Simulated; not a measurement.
# V_Zn in ZnSe by PBEsol and r²SCAN

A Zn vacancy (V_Zn) in ZnSe (F4̄3m), in a supercell of 54 atoms, run with PBEsol and with r²SCAN, both on r²SCAN geometries. Chemical potentials are those of the pure elements in each functional. For Zn this is the Zn-rich limit, where the defect costs the most; other conditions shift all charge states alike. Each panel has its own valence edge at zero. The table lists the levels that lie inside the gap in both.

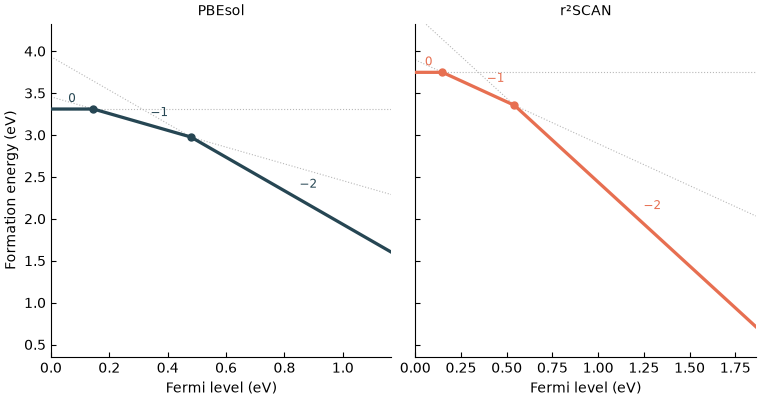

| level above the valence edge (eV) | PBEsol | r²SCAN |
| --- | --- | --- |
| ε(0/−1) | 0.15 | 0.15 |
| ε(−1/−2) | 0.48 | 0.54 |
| gap | 1.17 | 1.86 |

The gap opens from 1.17 eV in PBEsol to 1.86 eV in r²SCAN. Through the gap the lowest state goes 0 → −1 → −2 in both. Of the levels inside both gaps, counted from each one's valence edge, ε(−1/−2) moves the most, up by 0.06 eV. Under these conditions the neutral defect costs 3.31 eV in PBEsol and 3.75 eV in r²SCAN. Charge states from +1 to −2 were run. Charges whose carriers would sit in a band of the host aren't drawn. Levels within about 0.2 eV of a band edge can't be told from shallow ones in a cell of 54 atoms. Dotted lines continue the other charge states.

Unless a measurement is named, the values are calculated.

Wall times in the study that this comes from, which may hold more runs than are used here, on shared hosts:

| run | level | formula | atoms | charge | k-mesh | cutoff | hardware | runs | wall time |
| --- | --- | --- | --- | --- | --- | --- | --- | --- | --- |
| relaxation of atoms | r2SCAN | Zn26Se27 | 53 | -2 to 0 | 1×1×1 | 500 eV | 1 × NVIDIA H100 80GB HBM3 with 6 threads of AMD EPYC 7R13 (Zen 3) | 2 | 11 to 21 s each |
| relaxation of atoms | r2SCAN, spin-polarised | Zn26Se27 | 53 | -1 to +1 | 1×1×1 | 500 eV | 1 × NVIDIA H100 80GB HBM3 with 6 threads of AMD EPYC 7R13 (Zen 3) | 4 | 23 to 38 s each |
| relaxation of atoms and bands | r2SCAN | ZnSe | 2 | 0 | 3×3×3 | 500 eV | 6 threads of AMD EPYC 7R13 (Zen 3) | 1 | 2.3 s |
| SCF, from a saved state | r2SCAN | Zn26Se27 | 53 | -2 to 0 | 2×2×2 | 500 eV | 1 × NVIDIA H100 80GB HBM3 with 6 threads of AMD EPYC 7R13 (Zen 3) | 6 | 5.5 to 15 s each |
| SCF and fields at the nuclei, from a saved state | r2SCAN, spin-polarised | Zn26Se27 | 53 | -1 to +1 | 2×2×2 | 500 eV | 1 × NVIDIA H100 80GB HBM3 with 6 threads of AMD EPYC 7R13 (Zen 3) | 4 | 34 to 39 s each |
| SCF and bands | r2SCAN | ZnSe | 2 | 0 | 6×6×6 | 500 eV | 6 threads of AMD EPYC 7R13 (Zen 3) | 1 | 2.2 s |
| place-levels (post-processing) | r2SCAN | Zn26Se27 | 53 | 0 | – | – | 6 threads of AMD EPYC 7R13 (Zen 3) | 1 | 0.57 s |
| SCF | PBEsol | Zn26Se27 | 53 | -2 to 0 | 2×2×2 | 420 eV | 1 × NVIDIA H100 80GB HBM3 with 6 threads of AMD EPYC 7R13 (Zen 3) | 2 | 4 to 6.6 s each |
| SCF | PBEsol, spin-polarised | Zn26Se27 | 53 | -1 to +1 | 2×2×2 | 420 eV | 1 × NVIDIA H100 80GB HBM3 with 6 threads of AMD EPYC 7R13 (Zen 3) | 4 | 7.5 to 8.1 s each |
| SCF and bands | PBEsol | ZnSe | 2 | 0 | 6×6×6 | 420 eV | 6 threads of AMD EPYC 7R13 (Zen 3) | 1 | 1.5 s |
| place-levels (post-processing) | PBEsol | Zn26Se27 | 53 | 0 | – | – | 6 threads of AMD EPYC 7R13 (Zen 3) | 1 | 0.35 s |

Each time is that of one step. Some steps read the files of earlier runs, which need not all be listed here.
